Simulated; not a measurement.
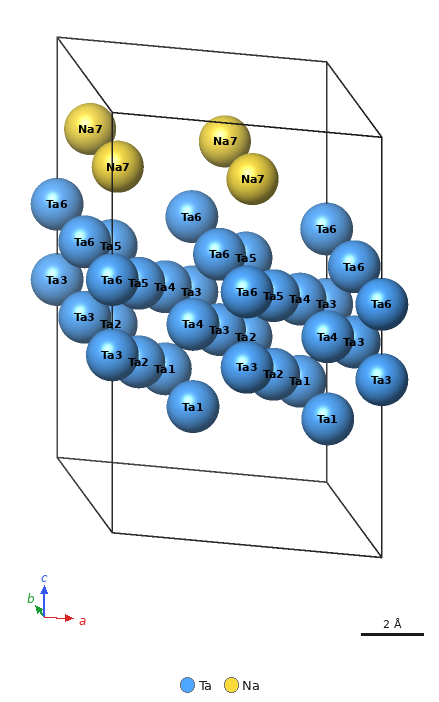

**Figure 1.** The starting structure (spheres-only view of the 2 × 2 repeat of the cell, with the vacuum cut short, seen slightly off an axis; atoms are numbered from 1 in the order of the input). An atom can appear more than once, as a periodic image.

Geometry relaxation of NaTa6 (part 1 of 2)

System: NaTa6 (slab, 7 atoms in the cell).
Method: DFT PBEsol, scalar-relativistic, plane waves, PAW, PAW set soft_1, no spin polarisation.

The structure derives from an entry of the Crystallography Open Database. The input holds or restrains some coordinates. Forces given for the steps count only the free coordinates. Figures and captions count atoms from 1; the log counts them from 0 in places.

**What the program printed**
```
Warning: [file] the record states the generating functional pbe (its physics header spells it `PBE`), which answers neither for hamiltonian.xc's functional nor for the pbesol family's — results may be inconsistent (PPs are generated against a specific XC)
Warning: [file] the record states the generating functional pbe (its physics header spells it `PBE`), which answers neither for hamiltonian.xc's functional nor for the pbesol family's — results may be inconsistent (PPs are generated against a specific XC)
Engine: dft, aarch64-unknown-linux-gnu
Pseudopotentials: kind: paw
Pseudopotential: Ta, paw, valence charge 13, recommended cutoff 420 eV (normal), [file]
Pseudopotential: Na, paw, valence charge 9, recommended cutoff 420 eV (normal), [file]
Functional definition: PBEsol
  exchange = pbesol_x
  correlation = pbesol_c
Crystal: 7 atoms, lattice volume = 371.740 Å³
Basis set: ecut = 420 eV, 7321 PW (Γ), exchange–correlation on 64×64×270 points (8 copies of the dense FFT grid, shifted against one another)
Bands: 53, of which v1, the nominal top of the filled ones, is band 44 counted from 1 (43 counted from 0)
Symmetry: 1 space group operations
Space group: P1 (ITA 1), of the structure as read, at distance tolerance 7.2e-5 Å
k-points: 20 of 36 (time reversal used)
Non-local potential: Ta, projectors of the file, l = 0: 3, l = 1: 2, l = 2: 2, l = 3: 1
Non-local potential: Na, projectors of the file, l = 0: 3, l = 1: 2, l = 2: 1
PAW form: soft (Blöchl's): semilocal exchange-correlation on the pseudo side does not see the compensation charge
PAW frozen core: Ta, regenerated for the run's functional, and the local potential with it (the file was generated under x = pbe(κ = 0.804, μ = 0.2195149727645171), c = pbe(β = 0.06672455060314922))
PAW frozen core: Na, regenerated for the run's functional, and the local potential with it (the file was generated under x = pbe(κ = 0.804, μ = 0.2195149727645171), c = pbe(β = 0.06672455060314922))
PAW one-centre angular grid: Ta, 590 points (default); XC on 64 Gauss nodes
PAW one-centre angular grid: Na, 110 points (default); XC on 64 Gauss nodes
Initial density: superposition of atomic densities (neutral atoms: chi_scale 0, normalization atom)
Initial wavefunctions: pseudopotential atomic-orbital guess
Functional: x = pbesol(κ = 0.804, μ = 0.12345679012345678), c = pbesol(β = 0.046)
SCF iter   1: F=—  HF=-60321.798122 eV  |F-HF|=—  |Δ(HF+E_count)|=         —  Δρ=4.14e-2  dr2=6.88e1  ethr=3.10e-3  p=-0.000 e·Å  D=-1.86e-7 V/Å  ΔV_dip=0.00 eV  dr2_dipole=7.92e-1  V_vac-E_F(+/−)=7.15/7.15 eV  ⟨swp⟩=10.1  Hψ=5265  notcnv=0
efield: sawtooth ramp at fractional position 0.8617 (placed from the atoms, in the widest stretch of the axis that holds none; the zero of the levels goes with the place), width 0.0400; the density the first Hamiltonian is built on has a dipole p = -0.000 e·Å; the dipole correction subtracts the counter field D = -1.86e-7 V/Å, which shifts the + side's vacuum level by +0.00 eV against the − side's; the planar-averaged density in the ramp window peaks in size at 1.7e-5 e/Å³
preconditioner: auto → LDOS  [metal: Δε(μ)=0.014 eV  Ē_g=4.461 eV  σ=0.100 eV  W_gap=0.08  n_scr=66 (ndim 8)  ℏωp=10.7 eV  f_vac=0.495  D(μ)=5.39/eV (n_scr^D=28)  β→1.0]
SCF iter   2: F=—  HF=-60381.612454 eV  |F-HF|=—  |Δ(HF+E_count)|=    5.98e1  Δρ=1.16e-1  dr2=3.01e3  ethr=3.10e-3  p=0.914 e·Å  D=4.45e-1 V/Å  ΔV_dip=-8.87 eV  dr2_dipole=2.58e3  V_vac-E_F(+/−)=-7.15/1.73 eV  ⟨swp⟩=22.1  Hψ=16792  notcnv=0  defer=53  recentre
SCF iter   3: F=—  HF=-60318.610470 eV  |F-HF|=—  |Δ(HF+E_count)|=    6.30e1  Δρ=3.18e-2  dr2=4.55e1  ethr=3.10e-3  p=0.025 e·Å  D=1.24e-2 V/Å  ΔV_dip=-0.25 eV  dr2_dipole=5.97e-1  V_vac-E_F(+/−)=6.67/6.89 eV  ⟨swp⟩=15.4  Hψ=8359  notcnv=0  defer=58
SCF iter   4: F=—  HF=-60314.837312 eV  |F-HF|=—  |Δ(HF+E_count)|=    3.77e0  Δρ=1.64e-2  dr2=1.47e1  ethr=3.10e-3  p=-0.269 e·Å  D=-1.31e-1 V/Å  ΔV_dip=2.61 eV  dr2_dipole=1.94e0  V_vac-E_F(+/−)=7.39/4.82 eV  ⟨swp⟩=9.6  Hψ=2912  notcnv=0  defer=60
SCF iter   5: F=—  HF=-60313.871740 eV  |F-HF|=—  |Δ(HF+E_count)|=   9.66e-1  Δρ=6.41e-3  dr2=1.79e0  ethr=3.10e-3  p=-0.584 e·Å  D=-2.84e-1 V/Å  ΔV_dip=5.67 eV  dr2_dipole=2.68e0  V_vac-E_F(+/−)=8.77/3.22 eV  ⟨swp⟩=8.3  Hψ=2501  notcnv=0  defer=49
SCF iter   6: F=—  HF=-60313.779459 eV  |F-HF|=—  |Δ(HF+E_count)|=   9.23e-2  Δρ=3.98e-3  dr2=2.05e0  ethr=2.06e-3  p=-0.444 e·Å  D=-2.16e-1 V/Å  ΔV_dip=4.31 eV  dr2_dipole=1.26e0  V_vac-E_F(+/−)=8.16/3.95 eV  ⟨swp⟩=4.6  Hψ=1548  notcnv=0  defer=37
SCF iter   7: F=—  HF=-60313.596064 eV  |F-HF|=—  |Δ(HF+E_count)|=   1.83e-1  Δρ=2.29e-3  dr2=1.00e0  ethr=2.06e-3  p=-0.427 e·Å  D=-2.08e-1 V/Å  ΔV_dip=4.15 eV  dr2_dipole=1.11e0  V_vac-E_F(+/−)=7.65/3.62 eV  ⟨swp⟩=3.4  Hψ=1192  notcnv=0  defer=36
SCF iter   8: F=—  HF=-60313.260404 eV  |F-HF|=—  |Δ(HF+E_count)|=   3.36e-1  Δρ=2.39e-3  dr2=1.92e-1  ethr=1.15e-3  p=-0.158 e·Å  D=-7.70e-2 V/Å  ΔV_dip=1.54 eV  dr2_dipole=1.43e-1  V_vac-E_F(+/−)=5.04/3.58 eV  ⟨swp⟩=7.2  Hψ=1798  notcnv=0  defer=39
SCF iter   9: F=—  HF=-60313.177343 eV  |F-HF|=—  |Δ(HF+E_count)|=   8.31e-2  Δρ=2.32e-3  dr2=7.64e-2  ethr=2.21e-4  p=0.078 e·Å  D=3.79e-2 V/Å  ΔV_dip=-0.76 eV  dr2_dipole=1.66e-2  V_vac-E_F(+/−)=3.03/3.81 eV  ⟨swp⟩=5.3  Hψ=1817  notcnv=0  defer=38
SCF iter  10: F=—  HF=-60313.178228 eV  |F-HF|=—  |Δ(HF+E_count)|=   8.86e-4  Δρ=1.19e-3  dr2=5.55e-2  ethr=8.78e-5  p=0.055 e·Å  D=2.66e-2 V/Å  ΔV_dip=-0.53 eV  dr2_dipole=2.25e-2  V_vac-E_F(+/−)=3.07/3.61 eV  ⟨swp⟩=3.4  Hψ=1384  notcnv=0  defer=32
SCF iter  11: F=—  HF=-60313.174397 eV  |F-HF|=—  |Δ(HF+E_count)|=   3.83e-3  Δρ=6.11e-4  dr2=2.01e-2  ethr=6.38e-5  p=0.132 e·Å  D=6.42e-2 V/Å  ΔV_dip=-1.28 eV  dr2_dipole=1.86e-2  V_vac-E_F(+/−)=2.28/3.56 eV  ⟨swp⟩=3.0  Hψ=1328  notcnv=0  defer=29
SCF iter  12: F=—  HF=-60313.172993 eV  |F-HF|=—  |Δ(HF+E_count)|=   1.40e-3  Δρ=3.08e-4  dr2=5.26e-3  ethr=2.31e-5  p=0.123 e·Å  D=5.97e-2 V/Å  ΔV_dip=-1.19 eV  dr2_dipole=4.74e-3  V_vac-E_F(+/−)=2.34/3.53 eV  ⟨swp⟩=1.4  Hψ=1077  notcnv=0  defer=29
SCF iter  13: F=—  HF=-60313.172905 eV  |F-HF|=—  |Δ(HF+E_count)|=   8.86e-5  Δρ=8.32e-5  dr2=7.94e-5  ethr=6.04e-6  p=0.115 e·Å  D=5.62e-2 V/Å  ΔV_dip=-1.12 eV  dr2_dipole=7.27e-7  V_vac-E_F(+/−)=2.38/3.50 eV  ⟨swp⟩=2.0  Hψ=1107  notcnv=0  defer=30
SCF iter  14: F=—  HF=-60313.172909 eV  |F-HF|=—  |Δ(HF+E_count)|=   4.33e-6  Δρ=3.21e-5  dr2=3.16e-5  ethr=9.13e-8  p=0.116 e·Å  D=5.66e-2 V/Å  ΔV_dip=-1.13 eV  dr2_dipole=6.23e-6  V_vac-E_F(+/−)=2.36/3.49 eV  ⟨swp⟩=3.2  Hψ=1581  notcnv=0  defer=29
SCF iter  15: F=-60313.172905 eV  HF=-60313.172909 eV  |F-HF|=4.48e-6  |Δ(HF+E_count)|=   2.78e-7  Δρ=9.37e-6  dr2=4.34e-6  ethr=1.80e-8  p=0.117 e·Å  D=5.71e-2 V/Å  ΔV_dip=-1.14 eV  dr2_dipole=1.70e-6  V_vac-E_F(+/−)=2.35/3.49 eV  ⟨swp⟩=25.5  Hψ=7060  notcnv=0
WARN: efield: at this solve's end the planar-averaged density reaches 2.84e-5 e/Å³ inside the ramp window [0.8115, 0.9518] (bound 1e-5 e/Å³); the window's nearer edge stands 4.96 Å from this solve's nearest atom along the axis. Its work functions, free energy, forces, stress, dipole, levels and responses can be off, and this figure does not tell by how much. A short vacuum, a low `basis.ecutwfc` or `basis.ecutrho_ratio` and negative occupations (`scf.occupations.method`) can put density there. See the manual's quickstart, § The vacuum guard
SCF 1 converged in 15 iterations: F = -60313.172905 eV  dr2 = 4.34e-6
  greatest PAW one-centre occupation: 0.999 electrons in one spin orbital (limit 2), on the Na atom at site 6 (counted from 0), in its partial waves of l = 0
relax step   1: F+E_penalty+E_count = -60313.17290489 eV  Δ(F+E_penalty+E_count) = +0.000e0 eV  max|allowed force component| = 8.815e-2 eV/Å  Δτ_max = 0.0000 Å  (15 SCF iters, dr2 threshold 1.56e-5 eV, accepted)
Initial density: handed on by an earlier stage of this run
Initial wavefunctions: those handed on with the density
iter 1 solved again at ethr=8.88e-7 eV; its pass at ethr=3.10e-3 eV (dr2=7.72e-4 eV) is discarded
SCF iter   1: F=—  HF=-60313.173861 eV  |F-HF|=—  |Δ(HF+E_count)|=         —  Δρ=1.59e-4  dr2=7.96e-4  ethr=8.88e-7  p=0.117 e·Å  D=5.71e-2 V/Å  ΔV_dip=-1.14 eV  dr2_dipole=4.89e-5  V_vac-E_F(+/−)=2.35/3.49 eV  ⟨swp⟩=2.1  Hψ=2737  notcnv=0  defer=26
efield: sawtooth ramp at fractional position 0.8617 (handed on by an earlier solve), width 0.0400; the density the first Hamiltonian is built on has a dipole p = 0.117 e·Å; the dipole correction subtracts the counter field D = 5.71e-2 V/Å, which shifts the + side's vacuum level by -1.14 eV against the − side's; the planar-averaged density in the ramp window peaks in size at 2.7e-5 e/Å³
preconditioner: auto → LDOS  [metal: Δε(μ)=0.079 eV  Ē_g=3.380 eV  σ=0.100 eV  W_gap=0.42  n_scr=66 (ndim 8)  ℏωp=10.7 eV  f_vac=0.510  D(μ)=7.07/eV (n_scr^D=52)  β→1.0]
SCF iter   2: F=—  HF=-60313.173833 eV  |F-HF|=—  |Δ(HF+E_count)|=   2.77e-5  Δρ=1.19e-4  dr2=4.61e-4  ethr=8.88e-7  p=0.118 e·Å  D=5.74e-2 V/Å  ΔV_dip=-1.14 eV  dr2_dipole=1.42e-4  V_vac-E_F(+/−)=2.34/3.49 eV  ⟨swp⟩=2.0  Hψ=1202  notcnv=0  defer=26
SCF iter   3: F=—  HF=-60313.173811 eV  |F-HF|=—  |Δ(HF+E_count)|=   2.17e-5  Δρ=2.81e-5  dr2=1.91e-5  ethr=5.30e-7  p=0.118 e·Å  D=5.74e-2 V/Å  ΔV_dip=-1.14 eV  dr2_dipole=8.07e-9  V_vac-E_F(+/−)=2.34/3.49 eV  ⟨swp⟩=1.6  Hψ=1058  notcnv=0  defer=26
SCF iter   4: F=—  HF=-60313.174092 eV  |F-HF|=—  |Δ(HF+E_count)|=   2.81e-4  Δρ=9.84e-6  dr2=2.25e-6  ethr=2.19e-8  p=0.118 e·Å  D=5.74e-2 V/Å  ΔV_dip=-1.14 eV  dr2_dipole=1.38e-6  V_vac-E_F(+/−)=2.34/3.49 eV  ⟨swp⟩=2.0  Hψ=1344  notcnv=0  defer=26
SCF iter   5: F=—  HF=-60313.174092 eV  |F-HF|=—  |Δ(HF+E_count)|=   1.17e-7  Δρ=2.97e-6  dr2=4.24e-7  ethr=2.59e-9  p=0.118 e·Å  D=5.74e-2 V/Å  ΔV_dip=-1.15 eV  dr2_dipole=2.08e-7  V_vac-E_F(+/−)=2.34/3.49 eV  ⟨swp⟩=2.0  Hψ=1283  notcnv=0  defer=26
SCF iter   6: F=-60313.174092 eV  HF=-60313.174092 eV  |F-HF|=4.11e-8  |Δ(HF+E_count)|=   3.19e-9  Δρ=9.14e-7  dr2=2.38e-8  ethr=1.15e-10  p=0.118 e·Å  D=5.74e-2 V/Å  ΔV_dip=-1.15 eV  dr2_dipole=1.35e-8  V_vac-E_F(+/−)=2.34/3.49 eV  ⟨swp⟩=11.2  Hψ=4353  notcnv=0
WARN: efield: at this solve's end the planar-averaged density reaches 2.74e-5 e/Å³ inside the ramp window [0.8115, 0.9518] (bound 1e-5 e/Å³); the window's nearer edge stands 4.96 Å from this solve's nearest atom along the axis. Its work functions, free energy, forces, stress, dipole, levels and responses can be off, and this figure does not tell by how much. A short vacuum, a low `basis.ecutwfc` or `basis.ecutrho_ratio` and negative occupations (`scf.occupations.method`) can put density there. See the manual's quickstart, § The vacuum guard
SCF 2 converged in 6 iterations: F = -60313.174092 eV  dr2 = 2.38e-8
relax step   2: F+E_penalty+E_count = -60313.17409193 eV  Δ(F+E_penalty+E_count) = -1.187e-3 eV  max|allowed force component| = 7.043e-2 eV/Å  Δτ_max = 0.0149 Å  (6 SCF iters, accepted)
SCF iter   1: F=—  HF=-60313.176380 eV  |F-HF|=—  |Δ(HF+E_count)|=         —  Δρ=6.41e-4  dr2=1.16e-2  ethr=1.45e-4  p=0.118 e·Å  D=5.74e-2 V/Å  ΔV_dip=-1.15 eV  dr2_dipole=5.44e-4  V_vac-E_F(+/−)=2.34/3.49 eV  ⟨swp⟩=3.0  Hψ=1771  notcnv=0  defer=47
efield: sawtooth ramp at fractional position 0.8617 (handed on by an earlier solve), width 0.0400; the density the first Hamiltonian is built on has a dipole p = 0.118 e·Å; the dipole correction subtracts the counter field D = 5.74e-2 V/Å, which shifts the + side's vacuum level by -1.15 eV against the − side's; the planar-averaged density in the ramp window peaks in size at 2.1e-5 e/Å³
preconditioner: auto → LDOS  [metal: Δε(μ)=0.091 eV  Ē_g=3.385 eV  σ=0.100 eV  W_gap=0.47  n_scr=66 (ndim 8)  ℏωp=10.7 eV  f_vac=0.512  D(μ)=7.00/eV (n_scr^D=52)  β→1.0]
SCF iter   2: F=—  HF=-60313.176023 eV  |F-HF|=—  |Δ(HF+E_count)|=   3.57e-4  Δρ=4.82e-4  dr2=6.20e-3  ethr=1.33e-5  p=0.120 e·Å  D=5.85e-2 V/Å  ΔV_dip=-1.17 eV  dr2_dipole=1.27e-3  V_vac-E_F(+/−)=2.32/3.49 eV  ⟨swp⟩=2.0  Hψ=1310  notcnv=0  defer=47
SCF iter   3: F=—  HF=-60313.175807 eV  |F-HF|=—  |Δ(HF+E_count)|=   2.16e-4  Δρ=1.20e-4  dr2=3.89e-4  ethr=7.13e-6  p=0.120 e·Å  D=5.82e-2 V/Å  ΔV_dip=-1.16 eV  dr2_dipole=6.65e-5  V_vac-E_F(+/−)=2.33/3.49 eV  ⟨swp⟩=2.0  Hψ=1104  notcnv=0  defer=47
SCF iter   4: F=—  HF=-60313.175784 eV  |F-HF|=—  |Δ(HF+E_count)|=   2.25e-5  Δρ=2.33e-5  dr2=5.56e-6  ethr=4.47e-7  p=0.119 e·Å  D=5.81e-2 V/Å  ΔV_dip=-1.16 eV  dr2_dipole=3.16e-9  V_vac-E_F(+/−)=2.33/3.49 eV  ⟨swp⟩=2.0  Hψ=1335  notcnv=0  defer=47
SCF iter   5: F=—  HF=-60313.176063 eV  |F-HF|=—  |Δ(HF+E_count)|=   2.78e-4  Δρ=1.04e-5  dr2=1.34e-6  ethr=6.39e-9  p=0.119 e·Å  D=5.81e-2 V/Å  ΔV_dip=-1.16 eV  dr2_dipole=6.16e-9  V_vac-E_F(+/−)=2.33/3.49 eV  ⟨swp⟩=2.6  Hψ=1520  notcnv=0  defer=47
SCF iter   6: F=—  HF=-60313.176063 eV  |F-HF|=—  |Δ(HF+E_count)|=   1.12e-8  Δρ=3.05e-6  dr2=1.59e-7  ethr=1.54e-9  p=0.119 e·Å  D=5.81e-2 V/Å  ΔV_dip=-1.16 eV  dr2_dipole=1.25e-9  V_vac-E_F(+/−)=2.33/3.49 eV  ⟨swp⟩=2.0  Hψ=1346  notcnv=0  defer=47
SCF iter   7: F=-60313.176063 eV  HF=-60313.176063 eV  |F-HF|=2.30e-8  |Δ(HF+E_count)|=   3.19e-8  Δρ=1.46e-6  dr2=3.82e-8  ethr=1.15e-10  p=0.119 e·Å  D=5.80e-2 V/Å  ΔV_dip=-1.16 eV  dr2_dipole=7.95e-9  V_vac-E_F(+/−)=2.33/3.49 eV  ⟨swp⟩=13.6  Hψ=4672  notcnv=0
WARN: efield: at this solve's end the planar-averaged density reaches 2.21e-5 e/Å³ inside the ramp window [0.8115, 0.9518] (bound 1e-5 e/Å³); the window's nearer edge stands 4.96 Å from this solve's nearest atom along the axis. Its work functions, free energy, forces, stress, dipole, levels and responses can be off, and this figure does not tell by how much. A short vacuum, a low `basis.ecutwfc` or `basis.ecutrho_ratio` and negative occupations (`scf.occupations.method`) can put density there. See the manual's quickstart, § The vacuum guard
SCF 3 converged in 7 iterations: F = -60313.176063 eV  dr2 = 3.82e-8
relax step   3: F+E_penalty+E_count = -60313.17606287 eV  Δ(F+E_penalty+E_count) = -1.971e-3 eV  max|allowed force component| = 5.968e-3 eV/Å  Δτ_max = 0.0594 Å  (7 SCF iters, accepted)
```

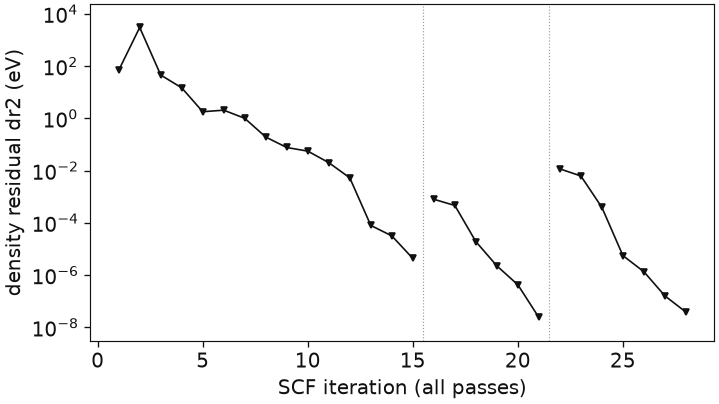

**Figure 2.** Convergence of the self-consistent field: density residual dr2 against the SCF iteration. The dotted lines part the SCF passes of the relaxation: geometry steps, rejected trials and re-solves on a re-selected basis. The passes take 15, 6 and 7 iterations.

Time and hardware: the PBEsol relaxation behind this (7 atoms in its input) took 2.3 min of wall time on one thread of Arm Neoverse V2, with a peak memory of 0.63 GiB. Command: `dft run input.yaml --threads 1 --pin off --max-ram 3072MiB --backend cpu --events-out ev --progress --plain --runs-dir out`. The host was shared with other jobs. The program was a development build.
